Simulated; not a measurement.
# The crystal structure of YPO₄

YPO₄, tetragonal, space group I4₁/amd (No. 141), with a = 6.892 Å and c = 6.001 Å. This is the relaxed structure, by PBEsol.

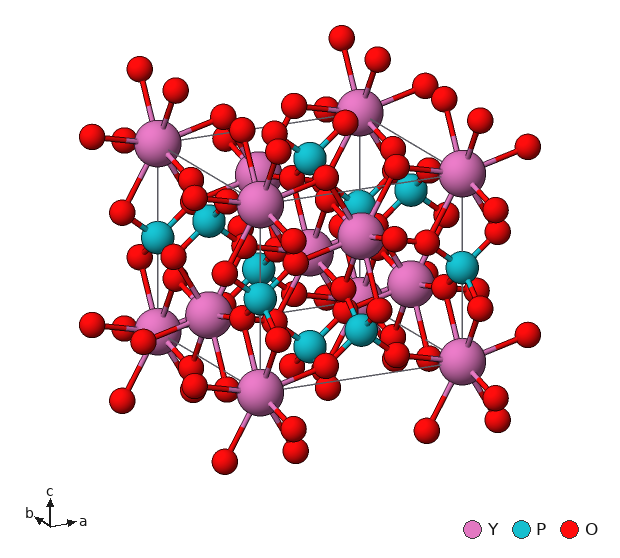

The frame is the conventional cell. Atoms beyond the cell are drawn where they complete the neighbours of those inside.

## Questions

1. How many O atoms surround each Y, and how far away?
2. How many O atoms surround each P, and how are they arranged?
3. And seen from O: to which atoms is it bound?

## Answers

1. Eight O, 2.30–2.37 Å away.
2. Four O, at the corners of a tetrahedron, 1.55 Å away.
3. To one P and two Y.

The run (cell relaxation, PBEsol, YPO4, 12 atoms, k-mesh 6×6×6, cutoff 420 eV) took 30 s on 2 threads of Arm Neoverse V2, shared host.
